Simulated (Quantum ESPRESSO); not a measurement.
# Neighbours in SiO₂, shell by shell

SiO₂ (space group P3₂21, No. 154), with a = 4.949 Å and c = 5.443 Å. This is the relaxed structure, by PBEsol in Quantum ESPRESSO.

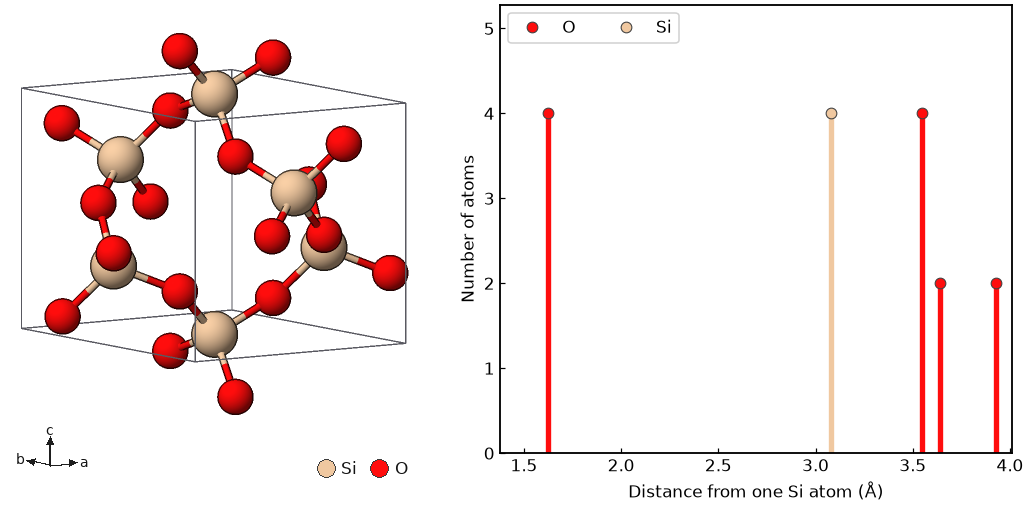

Counting outward from one Si, the atoms come in shells: 4 O at 1.62 Å, 4 Si at 3.08 Å, 4 O at 3.55 Å and 2 O at 3.64 Å. These are the distances at which a pair distribution function of the crystal peaks. The nearest other Si atoms lie 3.08 Å away, 1.90 times as far as the first shell.

```
distance (Å)  element  atoms
       1.622        O      4
       3.079       Si      4
       3.549        O      4
       3.642        O      2
       3.930        O      2
```

Cost of the run (Quantum ESPRESSO's pw.x, cell relaxation, PBEsol, SiO2, 9 atoms, k-mesh 6×6×4, cutoff 612.3 eV): 2 min of wall time on 4 MPI ranks of Arm Neoverse V1, shared host.

[This study's Quantum ESPRESSO runs used version 7.5.]
